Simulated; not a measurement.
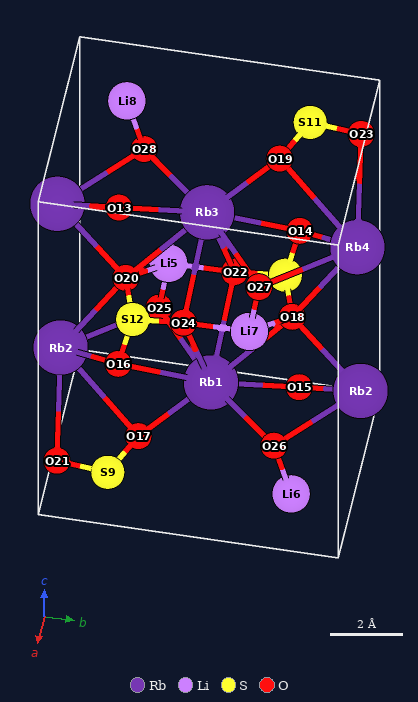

**Figure 1.** The structure (ball-and-stick view of the cell of the calculation, seen at an oblique angle; atoms are numbered from 1 in the order of the input).

# Dielectric-response calculation, with input and output: RbLiSO₄

System: RbLiSO₄ (P2₁/c, 28 atoms in the cell).
Method: DFT, PBE, plane-wave PAW, default files, scalar-relativistic, no spin polarisation.

It belongs to a series of runs on one base structure; here: electronic dielectric tensor. Figures and captions count atoms from 1; the log counts them from 0 in places.

### Input file
```yaml
crystal:
  lattice:
    - [5.288, 0.0, 0.0]
    - [0.0, 8.731, 0.0]
    - [-5.2736979053, 0.0, 9.1049887672]
  atoms:
    - { symbol: Rb, position: [0.4961236703, 0.5058693744, 0.2269029983] }
    - { symbol: Rb, position: [0.5038763297, 0.0058693744, 0.2730970017] }
    - { symbol: Rb, position: [0.5038763297, 0.4941306256, 0.7730970017] }
    - { symbol: Rb, position: [0.4961236703, 0.9941306256, 0.7269029983] }
    - { symbol: Li, position: [0.169624418, 0.3196124936, 0.4096998039] }
    - { symbol: Li, position: [0.830375582, 0.8196124936, 0.0903001961] }
    - { symbol: Li, position: [0.830375582, 0.6803875064, 0.5903001961] }
    - { symbol: Li, position: [0.169624418, 0.1803875064, 0.9096998039] }
    - { symbol: S, position: [0.8320505239, 0.2085056496, 0.0753695092] }
    - { symbol: S, position: [0.1679494761, 0.7085056496, 0.4246304908] }
    - { symbol: S, position: [0.1679494761, 0.7914943504, 0.9246304908] }
    - { symbol: S, position: [0.8320505239, 0.2914943504, 0.5753695092] }
    - { symbol: O, position: [0.8718423641, 0.2511130084, 0.9486088457] }
    - { symbol: O, position: [0.1281576359, 0.7511130084, 0.5513911543] }
    - { symbol: O, position: [0.1281576359, 0.7488869916, 0.0513911543] }
    - { symbol: O, position: [0.8718423641, 0.2488869916, 0.4486088457] }
    - { symbol: O, position: [0.5457004325, 0.2709375842, 0.0487773308] }
    - { symbol: O, position: [0.4542995675, 0.7709375842, 0.4512226692] }
    - { symbol: O, position: [0.4542995675, 0.7290624158, 0.9512226692] }
    - { symbol: O, position: [0.5457004325, 0.2290624158, 0.5487773308] }
    - { symbol: O, position: [0.8336407883, 0.0389830676, 0.0895105562] }
    - { symbol: O, position: [0.1663592117, 0.5389830676, 0.4104894438] }
    - { symbol: O, position: [0.1663592117, 0.9610169324, 0.9104894438] }
    - { symbol: O, position: [0.8336407883, 0.4610169324, 0.5895105562] }
    - { symbol: O, position: [0.076747615, 0.2749216916, 0.2127766361] }
    - { symbol: O, position: [0.923252385, 0.7749216916, 0.2872233639] }
    - { symbol: O, position: [0.923252385, 0.7250783084, 0.7872233639] }
    - { symbol: O, position: [0.076747615, 0.2250783084, 0.7127766361] }
kpoints:
  mp_grid: { grid: [4, 2, 2] }
scf:
  occupations: { method: fixed }
hamiltonian:
  xc: pbe
  pseudopotentials: { kind: paw }
output:
  forces: true
dielectric:
  field_mesh: kpoints
```

Run on 1 thread of AMD EPYC (Zen 5), 64 GiB of memory available, shared host.

Command:
```bash
dft run input.yaml --threads 1 --pin off --max-ram 3072MiB --backend cpu --events-out ev --progress --plain --runs-dir out
```

### Log
```
Engine: dft, x86_64-unknown-linux-gnu
Pseudopotentials: kind: paw
Pseudopotential: Rb, paw, valence charge 9, recommended cutoff 420 eV (normal), Rb.paw
Pseudopotential: Li, paw, valence charge 3, recommended cutoff 420 eV (normal), Li.paw
Pseudopotential: S, paw, valence charge 6, recommended cutoff 420 eV (normal), S.paw
Pseudopotential: O, paw, valence charge 6, recommended cutoff 420 eV (normal), O.paw
Functional definition: PBE
  parameter kappa = 0.804
  parameter beta = 0.06672455060314922
  exchange = pbe_x(kappa = kappa, mu = beta*pi^2/3)
  correlation = pbe_c(beta = beta)
Crystal: 28 atoms, lattice volume = 420.373 Å³
Basis set: ecut = 420 eV, 8171 PW (Γ), exchange–correlation on 72×120×144 points (8 copies of the dense FFT grid, shifted against one another)
Bands: 112, of which v1, the nominal top of the filled ones, is band 84 counted from 1 (83 counted from 0)
Symmetry: 4 space group operations
k-points: 12 of 16 (irreducible under 1 space group operation, time reversal used)
Non-local potential: Rb, projectors of the file, l = 0: 3, l = 1: 2, l = 2: 2
Non-local potential: Li, projectors of the file, l = 0: 3, l = 1: 2, l = 2: 1
Non-local potential: S, projectors of the file, l = 0: 2, l = 1: 2, l = 2: 2
Non-local potential: O, projectors of the file, l = 0: 2, l = 1: 2, l = 2: 1
PAW form: soft (Blöchl's): semilocal exchange-correlation on the pseudo side does not see the compensation charge
PAW one-centre angular grid: Rb, 110 points (default); XC on 64 Gauss nodes
PAW one-centre angular grid: Li, 110 points (default); XC on 64 Gauss nodes
PAW one-centre angular grid: S, 110 points (default); XC on 64 Gauss nodes
PAW one-centre angular grid: O, 110 points (default); XC on 64 Gauss nodes
Initial density: superposition of atomic densities (neutral atoms: chi_scale 0, normalization atom), corrected by the library's trained network
Initial wavefunctions: pseudopotential atomic-orbital guess
Functional: x = pbe(κ = 0.804, μ = 0.2195149727645171), c = pbe(β = 0.06672455060314922)
SCF iter   1: F=—  HF=-26588.714134 eV  |F-HF|=—  |Δ(HF+E_count)|=         —  Δρ=1.15e-3  dr2=3.22e-3  ethr=1.77e-3  ⟨swp⟩=4.8  Hψ=5251  notcnv=0  defer=304
preconditioner: auto → Resta (q_TF=auto, 2.342 Å⁻¹)  ε∞=2.8  [insulator: Δε(μ)=5.491 eV  Ē_g=17.001 eV  n_scr=86 (ndim 8)  ℏωp=22.9 eV  f_vac=0.118  ε∞_Penn≈2.8]
SCF iter   2: F=—  HF=-26588.697753 eV  |F-HF|=—  |Δ(HF+E_count)|=   1.64e-2  Δρ=5.72e-4  dr2=5.39e-4  ethr=1.92e-6  ⟨swp⟩=2.2  Hψ=2536  notcnv=0  defer=312
SCF iter   3: F=—  HF=-26588.712329 eV  |F-HF|=—  |Δ(HF+E_count)|=   1.46e-2  Δρ=2.37e-4  dr2=1.87e-4  ethr=3.21e-7  ⟨swp⟩=2.0  Hψ=2004  notcnv=0  defer=312
SCF iter   4: F=—  HF=-26588.712941 eV  |F-HF|=—  |Δ(HF+E_count)|=   6.12e-4  Δρ=6.61e-5  dr2=1.63e-5  ethr=1.11e-7  ⟨swp⟩=2.0  Hψ=2004  notcnv=0  defer=312
SCF iter   5: F=—  HF=-26588.712954 eV  |F-HF|=—  |Δ(HF+E_count)|=   1.29e-5  Δρ=2.39e-5  dr2=2.94e-6  ethr=9.68e-9  ⟨swp⟩=2.0  Hψ=1765  notcnv=0  defer=305
SCF iter   6: F=—  HF=-26588.713109 eV  |F-HF|=—  |Δ(HF+E_count)|=   1.55e-4  Δρ=1.12e-5  dr2=4.14e-7  ethr=1.75e-9  ⟨swp⟩=2.0  Hψ=1790  notcnv=0  defer=290
SCF iter   7: F=—  HF=-26588.713109 eV  |F-HF|=—  |Δ(HF+E_count)|=   1.71e-7  Δρ=2.62e-6  dr2=2.46e-8  ethr=2.47e-10  ⟨swp⟩=2.0  Hψ=1964  notcnv=0  defer=295
SCF iter   8: F=—  HF=-26588.713109 eV  |F-HF|=—  |Δ(HF+E_count)|=   2.88e-8  Δρ=5.29e-7  dr2=1.31e-9  ethr=1.46e-11  ⟨swp⟩=2.0  Hψ=1875  notcnv=0  defer=299
SCF iter   9: F=—  HF=-26588.713109 eV  |F-HF|=—  |Δ(HF+E_count)|=  7.79e-10  Δρ=4.51e-7  dr2=6.68e-10  ethr=1.00e-12  ⟨swp⟩=2.0  Hψ=1930  notcnv=0  defer=299
SCF iter  10: F=-26588.713109 eV  HF=-26588.713109 eV  |F-HF|=2.18e-11  |Δ(HF+E_count)|=  1.09e-10  Δρ=1.43e-7  dr2=6.78e-11  ethr=1.00e-12  ⟨swp⟩=15.1  Hψ=9465  notcnv=0
SCF 1 converged in 10 iterations: F = -26588.713109 eV  dr2 = 6.78e-11
  greatest PAW one-centre occupation: 1.000 electrons in one spin orbital (limit 2), on the Li atom at site 7 (counted from 0), in its partial waves of l = 0
```

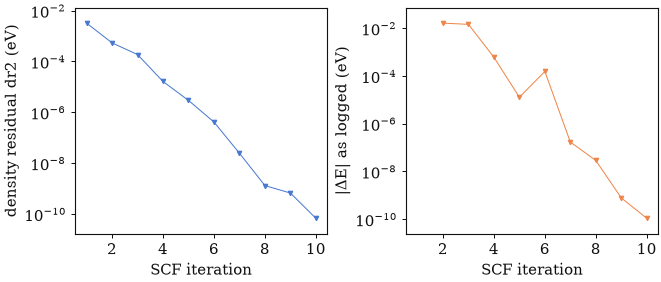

**Figure 2.** Convergence of the self-consistent field: density residual dr2 and size of the energy change against the SCF iteration. The residual falls at every step.

```
NSCF: frozen V_eff on 2 k-points
DFPT response loops at Γ: preconditioner auto → Resta (q_TF=auto, 2.342 Å⁻¹)  ε∞=3.3 (no band partly filled); β = 1.00, the filter's whole step (`scf.mixing.beta` (0.50) is not read by the response loops at its default; to damp them type it under 1.00, their step now; it binds the ground state too); Broyden in place of MSR1
SCF converged after 10 iterations
Free energy (F): -26588.713109 eV
Harris-Foulkes:  -26588.713109 eV  (|F-HF|=2.18e-11)
Internal energy: -26588.713109 eV  (E = F + TS)
E sigma→0 (E₀):  -26588.713109 eV
Fermi energy:    2.720595 eV
--- Per-component energies (eV) ---
  E_band       = -1186.659748
  E_kinetic    = 4172.015839
  E_local      = -11393.478488  (includes V_loc(G=0)·N_el)
  E_nonlocal   = 1433.274573
  E_hartree    = 3942.716887
  E_xc         = -2150.599097
  E_vxc        = -2481.625199  (∫ρ·V_xc dr)
  E_paw        = -15495.844643  (= ΣΔE_a)
  E_vpaw       = -802.319514  (= ΣTr[D̂ρ^β])
  E_aug_tail   = 0.039357  (compensation charges beyond the density's cutoff)
  E_ewald      = -7096.837536
  E_smearing   = -0.000000  (= −TS)
  E_closure    = -0.000000  (closes the sum)
  Σ components = -26588.713109   (vs F -26588.713109, Δ=0.00e0)
--- Forces (eV/Å), atoms counted from 1 ---
  atom   1  Rb    -0.00383963    -0.00661562     0.00295844
  atom   2  Rb     0.00383963    -0.00661562    -0.00295844
  atom   3  Rb     0.00383963     0.00661562    -0.00295844
  atom   4  Rb    -0.00383963     0.00661562     0.00295844
  atom   5  Li    -0.00049966    -0.00295128     0.00291886
  atom   6  Li     0.00049966    -0.00295128    -0.00291886
  atom   7  Li     0.00049966     0.00295128    -0.00291886
  atom   8  Li    -0.00049966     0.00295128     0.00291886
  atom   9  S     -0.00574923    -0.01805717     0.00000849
  atom  10  S      0.00574923    -0.01805717    -0.00000849
  atom  11  S      0.00574923     0.01805717    -0.00000849
  atom  12  S     -0.00574923     0.01805717     0.00000849
  atom  13  O      0.00163794     0.00360546    -0.00138307
  atom  14  O     -0.00163794     0.00360546     0.00138307
  atom  15  O     -0.00163794    -0.00360546     0.00138307
  atom  16  O      0.00163794    -0.00360546    -0.00138307
  atom  17  O      0.00031600     0.00168750    -0.00534810
  atom  18  O     -0.00031600     0.00168750     0.00534810
  atom  19  O     -0.00031600    -0.00168750     0.00534810
  atom  20  O      0.00031600    -0.00168750    -0.00534810
  atom  21  O     -0.00246724     0.00620597     0.01266519
  atom  22  O      0.00246724     0.00620597    -0.01266519
  atom  23  O      0.00246724    -0.00620597    -0.01266519
  atom  24  O     -0.00246724    -0.00620597     0.01266519
  atom  25  O      0.00730508     0.00316313    -0.00839984
  atom  26  O     -0.00730508     0.00316313     0.00839984
  atom  27  O     -0.00730508    -0.00316313     0.00839984
  atom  28  O      0.00730508    -0.00316313    -0.00839984
  max |Σ_I F_I| component: 2.60e-18 eV/Å
--- Band table (eV; the first three rows and the last of 12) ---
  k-point 0: bands = ["-39.6149", "-39.6149", "-39.6148", "-39.6148", "-21.2839", "-21.2663", "-21.2566", "-21.2526", "-19.7162", "-19.7108", "-19.7027", "-19.6928", "-15.5776", "-15.5689", "-15.5425", "-15.5350", "-15.5187", "-15.5181", "-15.5132", "-15.5017", "-15.4938", "-15.4746", "-15.4639", "-15.4497", "-6.0316", "-5.9382", "-5.7969", "-5.7540", "-5.5330", "-5.4804", "-5.4743", "-5.4649", "-5.4518", "-5.4369", "-5.4278", "-5.4113", "-5.3045", "-5.1127", "-4.9668", "-4.9236", "-3.1815", "-3.1590", "-3.0962", "-2.9986", "-2.9620", "-2.9614", "-2.8657", "-2.8530", "-2.8522", "-2.8472", "-2.7131", "-2.7110", "-0.1424", "-0.0347", "-0.0182", "0.0086", "0.0128", "0.0705", "0.0961", "0.2763", "0.2931", "0.4326", "0.5231", "0.5849", "0.5942", "0.6482", "0.6968", "0.7362", "0.7905", "0.8906", "0.9230", "0.9696", "2.2366", "2.2564", "2.3916", "2.4003", "2.4606", "2.4610", "2.4791", "2.5694", "2.5732", "2.6054", "2.6082", "2.6759", "8.2111", "9.9408", "10.1808", "10.2905", "10.6582", "10.7638", "10.8961", "10.9222", "10.9321", "11.2001", "11.2843", "11.3409", "11.5058", "11.5679", "11.6982", "11.7303", "11.8772", "11.9580", "12.0404", "12.2355", "12.3068", "12.3918", "12.4969", "12.5027", "12.7380", "12.7917", "12.8444", "12.9527"]
  k-point 1: bands = ["-39.6149", "-39.6149", "-39.6148", "-39.6148", "-21.2752", "-21.2752", "-21.2546", "-21.2546", "-19.7135", "-19.7135", "-19.6978", "-19.6978", "-15.5617", "-15.5617", "-15.5455", "-15.5455", "-15.5328", "-15.5328", "-15.4967", "-15.4967", "-15.4843", "-15.4843", "-15.4579", "-15.4579", "-5.9327", "-5.9327", "-5.8862", "-5.8862", "-5.4787", "-5.4787", "-5.4456", "-5.4456", "-5.4309", "-5.4309", "-5.3966", "-5.3966", "-5.1895", "-5.1895", "-5.0001", "-5.0001", "-3.1846", "-3.1846", "-2.9973", "-2.9973", "-2.9575", "-2.9575", "-2.8451", "-2.8451", "-2.8212", "-2.8212", "-2.8043", "-2.8043", "-0.1047", "-0.1047", "0.0098", "0.0098", "0.0231", "0.0231", "0.2987", "0.2987", "0.4452", "0.4452", "0.5318", "0.5318", "0.6014", "0.6014", "0.6776", "0.6776", "0.8271", "0.8271", "0.8715", "0.8715", "2.2968", "2.2968", "2.3657", "2.3657", "2.4645", "2.4645", "2.5360", "2.5360", "2.5500", "2.5500", "2.6334", "2.6334", "8.9401", "8.9401", "10.4156", "10.4156", "10.6117", "10.6117", "10.9793", "10.9793", "11.1020", "11.1020", "11.2792", "11.2792", "11.5894", "11.5894", "11.7264", "11.7264", "11.9088", "11.9088", "12.1786", "12.1786", "12.2750", "12.2750", "12.4188", "12.4188", "12.4438", "12.4438", "12.7804", "12.7804"]
  k-point 2: bands = ["-39.6149", "-39.6149", "-39.6148", "-39.6148", "-21.2704", "-21.2704", "-21.2594", "-21.2594", "-19.7189", "-19.7189", "-19.6923", "-19.6923", "-15.5763", "-15.5763", "-15.5389", "-15.5389", "-15.5182", "-15.5182", "-15.5017", "-15.5017", "-15.4791", "-15.4791", "-15.4647", "-15.4647", "-5.9879", "-5.9879", "-5.7922", "-5.7922", "-5.4740", "-5.4740", "-5.4484", "-5.4484", "-5.4400", "-5.4400", "-5.4297", "-5.4297", "-5.1648", "-5.1648", "-5.0354", "-5.0354", "-3.1646", "-3.1646", "-3.0409", "-3.0409", "-2.9233", "-2.9233", "-2.8908", "-2.8908", "-2.8487", "-2.8487", "-2.7194", "-2.7194", "-0.1378", "-0.1378", "0.0250", "0.0250", "0.1663", "0.1663", "0.2773", "0.2773", "0.3227", "0.3227", "0.4369", "0.4369", "0.5798", "0.5798", "0.7226", "0.7226", "0.8605", "0.8605", "0.8970", "0.8970", "2.3148", "2.3148", "2.3512", "2.3512", "2.4089", "2.4089", "2.5844", "2.5844", "2.5969", "2.5969", "2.6261", "2.6261", "8.9389", "8.9389", "10.4199", "10.4199", "10.5894", "10.5894", "11.0545", "11.0545", "11.1115", "11.1115", "11.2297", "11.2297", "11.6012", "11.6012", "11.7475", "11.7475", "11.9374", "11.9374", "12.1882", "12.1882", "12.2424", "12.2424", "12.3476", "12.3476", "12.6648", "12.6648", "12.7655", "12.7655"]
  k-point 11: bands = ["-39.6148", "-39.6148", "-39.6148", "-39.6148", "-21.2617", "-21.2617", "-21.2590", "-21.2590", "-19.7047", "-19.7047", "-19.7045", "-19.7045", "-15.5636", "-15.5636", "-15.5581", "-15.5581", "-15.5318", "-15.5318", "-15.5096", "-15.5096", "-15.4917", "-15.4917", "-15.4744", "-15.4744", "-5.8555", "-5.8555", "-5.8436", "-5.8436", "-5.4735", "-5.4735", "-5.4731", "-5.4731", "-5.4292", "-5.4292", "-5.4268", "-5.4268", "-5.0905", "-5.0905", "-5.0563", "-5.0563", "-3.0929", "-3.0929", "-3.0636", "-3.0636", "-2.9297", "-2.9297", "-2.8840", "-2.8840", "-2.7826", "-2.7826", "-2.6917", "-2.6917", "-0.0583", "-0.0583", "-0.0463", "-0.0463", "0.1754", "0.1754", "0.2172", "0.2172", "0.3174", "0.3174", "0.4605", "0.4605", "0.6125", "0.6125", "0.6699", "0.6699", "0.7054", "0.7054", "0.7502", "0.7502", "2.3527", "2.3527", "2.3824", "2.3824", "2.4415", "2.4415", "2.4660", "2.4660", "2.5596", "2.5596", "2.6359", "2.6359", "10.0397", "10.0397", "10.1457", "10.1457", "10.5713", "10.5713", "10.8757", "10.8757", "11.1085", "11.1085", "11.4715", "11.4715", "11.5467", "11.5467", "11.6643", "11.6643", "11.8739", "11.8739", "12.0476", "12.0476", "12.5206", "12.5206", "12.5673", "12.5673", "12.8170", "12.8170", "12.9775", "12.9775"]
--- Dielectric response (ions clamped): 3 representative field directions + reference, on 12 of 16 k-points (Σ response iterations 35) ---
  k mesh reduced under 1 symmetry operation, with k and −k counted as one. Each operation leaves every solved perturbation unchanged. A smaller set is not considered because the run solves the response to a homogeneous field
  ε∞ (high-frequency dielectric tensor):
        2.299425     0.000000     0.009040
        0.000000     2.306428     0.000000
        0.009039     0.000000     2.303993
  Born effective charges Z* (e; rows j = field, columns β = displacement):
    site 0:
         1.21863    0.00270   -0.02219
         0.00068    1.32038   -0.01874
         0.05463   -0.03213    1.21661
    site 1:
         1.21863   -0.00270   -0.02219
        -0.00068    1.32038    0.01874
         0.05463    0.03213    1.21661
    site 2:
         1.21863    0.00270   -0.02219
         0.00068    1.32038   -0.01874
         0.05463   -0.03213    1.21661
    site 3:
         1.21863   -0.00270   -0.02219
        -0.00068    1.32038    0.01874
         0.05463    0.03213    1.21661
    site 4:
         1.13990   -0.03055    0.10042
        -0.04030    1.07511    0.10449
        -0.10459   -0.00220    1.11895
    site 5:
         1.13990    0.03055    0.10042
         0.04030    1.07511   -0.10449
        -0.10459    0.00220    1.11895
    site 6:
         1.13990   -0.03055    0.10042
        -0.04030    1.07511    0.10449
        -0.10459   -0.00220    1.11895
    site 7:
         1.13990    0.03055    0.10042
         0.04030    1.07511   -0.10449
        -0.10459    0.00220    1.11895
    site 8:
         3.28879   -0.01503    0.09643
         0.02578    3.24543    0.17767
        -0.01043    0.05927    3.33932
    site 9:
         3.28879    0.01503    0.09643
        -0.02578    3.24543   -0.17767
        -0.01043   -0.05927    3.33932
    site 10:
         3.28879   -0.01503    0.09643
         0.02578    3.24543    0.17767
        -0.01043    0.05927    3.33932
    site 11:
         3.28879    0.01503    0.09643
        -0.02578    3.24543   -0.17767
        -0.01043   -0.05927    3.33932
    site 12:
        -1.46014   -0.10101    0.50017
        -0.07891   -1.06573    0.20339
         0.57957    0.24357   -1.70663
    site 13:
        -1.46014    0.10101    0.50017
         0.07891   -1.06573   -0.20339
         0.57957   -0.24357   -1.70663
    site 14:
        -1.46014   -0.10101    0.50017
        -0.07891   -1.06573    0.20339
         0.57957    0.24357   -1.70663
    site 15:
        -1.46014    0.10101    0.50017
         0.07891   -1.06573   -0.20339
         0.57957   -0.24357   -1.70663
    site 16:
        -2.02165    0.37661   -0.23466
         0.35576   -1.13323   -0.00339
        -0.17448    0.00897   -1.06149
    site 17:
        -2.02165   -0.37661   -0.23466
        -0.35576   -1.13323    0.00339
        -0.17448   -0.00897   -1.06149
    site 18:
        -2.02165    0.37661   -0.23466
         0.35576   -1.13323   -0.00339
        -0.17448    0.00897   -1.06149
    site 19:
        -2.02165   -0.37661   -0.23466
        -0.35576   -1.13323    0.00339
        -0.17448   -0.00897   -1.06149
    site 20:
        -0.99949   -0.03191   -0.02614
        -0.06329   -2.27820    0.07760
         0.00672    0.08254   -0.96190
    site 21:
        -0.99949    0.03191   -0.02614
         0.06329   -2.27820   -0.07760
         0.00672   -0.08254   -0.96190
    site 22:
        -0.99949   -0.03191   -0.02614
        -0.06329   -2.27820    0.07760
         0.00672    0.08254   -0.96190
    site 23:
        -0.99949    0.03191   -0.02614
         0.06329   -2.27820   -0.07760
         0.00672   -0.08254   -0.96190
    site 24:
        -1.16604   -0.18919   -0.41401
        -0.17821   -1.16375   -0.58050
        -0.35142   -0.47525   -1.94486
    site 25:
        -1.16604    0.18919   -0.41401
         0.17821   -1.16375    0.58050
        -0.35142    0.47525   -1.94486
    site 26:
        -1.16604   -0.18919   -0.41401
        -0.17821   -1.16375   -0.58050
        -0.35142   -0.47525   -1.94486
    site 27:
        -1.16604    0.18919   -0.41401
         0.17821   -1.16375    0.58050
        -0.35142    0.47525   -1.94486
  Z* charge neutrality: 2.746e-4 e pre-enforcement
  k-mesh period / interband length: 17.5 Å / 0.96 Å = 18.24 at k = (0.0000, 0.0000, 0.0000), direct gap 5.535 eV — 14 or more, which is no proof of convergence
```

### Key numbers

```csv
quantity,value
outcome,converged
space group (tolerance 0.01 Å),P2₁/c (14)
electrons treated,168
free energy,−26588.7131 eV
Fermi energy,2.721 eV
gap on the k-point mesh,5.49 eV
largest force (length of the vector),0.019 eV/Å
"ε∞ (xx, yy, zz)","2.30, 2.31, 2.30"
Born charges (mean of the diagonal),"all 4 S atoms (3.29 e); O25, O26, O27, O28 (−1.42 e); O13, O14, O15, O16, O17, O18 and 6 more (−1.41 e); all 4 Rb atoms (1.25 e); all 4 Li atoms (1.11 e)"
wall time,3.9 min
peak memory,2.3 GiB
```
